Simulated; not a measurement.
# Ge on the Sn site in SnO₂: how the atoms around it move

Ge on the Sn site in SnO₂, a crystal with space group P4₂/mnm: neutral, in a supercell of 72 atoms. The atoms were relaxed with r²SCAN.

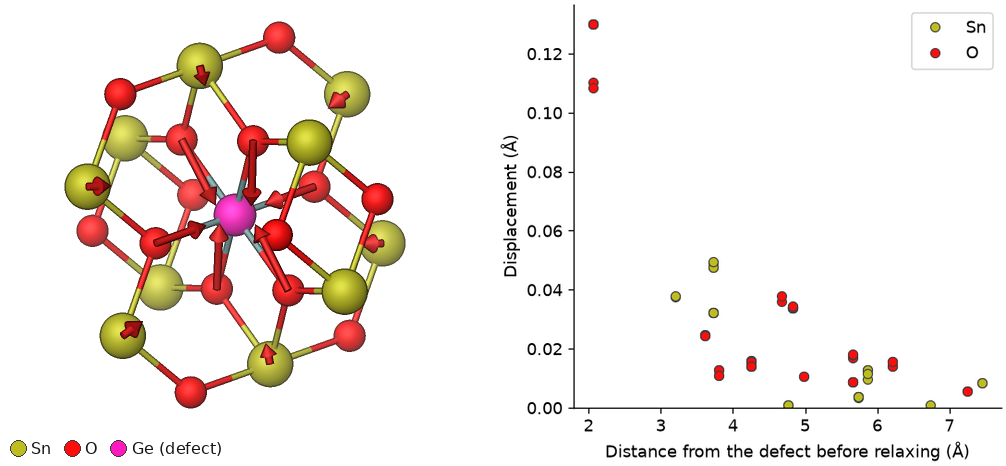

Left: the surroundings of the defect before relaxing, with arrows 12 times as long as the displacements. Right: how far each other atom moves.

The nearest neighbours of the Ge atom are six O. Their distance from it shrinks from 2.06 to 1.94 Å on average. The largest displacement of another atom is 0.13 Å; beyond 4.8 Å, half the shortest distance between a defect and its periodic image, no atom moves by more than 0.04 Å.

Cost of the run (relaxation of atoms, r2SCAN, Sn23GeO48, 72 atoms, k-mesh 1×1×1, cutoff 500 eV): 3.2 min of wall time on 4 threads of Arm Neoverse V1, shared host.
